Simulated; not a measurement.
# Fe₅B₂Si: which moments are parallel?

Fe₅B₂Si in the tetragonal space group I4/mcm. Collinear spins, PBEsol. Arrows show the moments; their direction in space is only a way to draw them. Other atoms are drawn small. Thin lines mark a cell that repeats in the calculation.

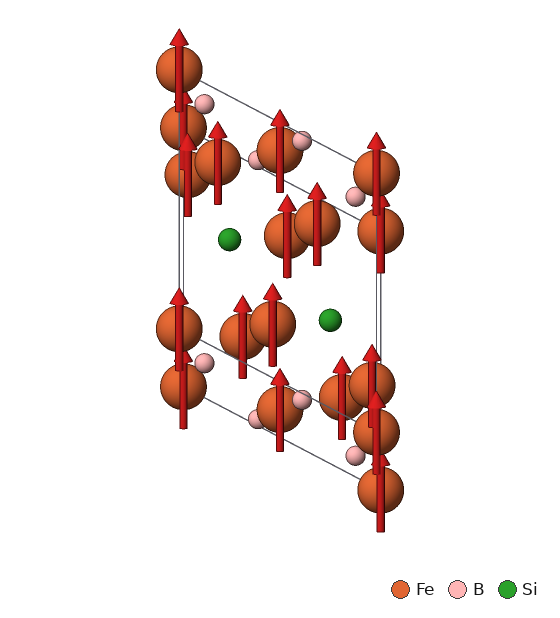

The Fe atoms carry 1.66 to 2.00 μB each, as the program attributes them to the atoms. All Fe moments point the same way: the order is ferromagnetic. Whether this order is the lowest in energy takes runs of other orders to tell.

Measured cost: 12 s on 1 × NVIDIA GB200 (shared by up to 2 runs) with 32 threads of Arm Neoverse V2, shared host (SCF, PBEsol, spin-polarised, Fe5SiB2, 16 atoms, k-mesh 12×12×12, cutoff 420 eV).
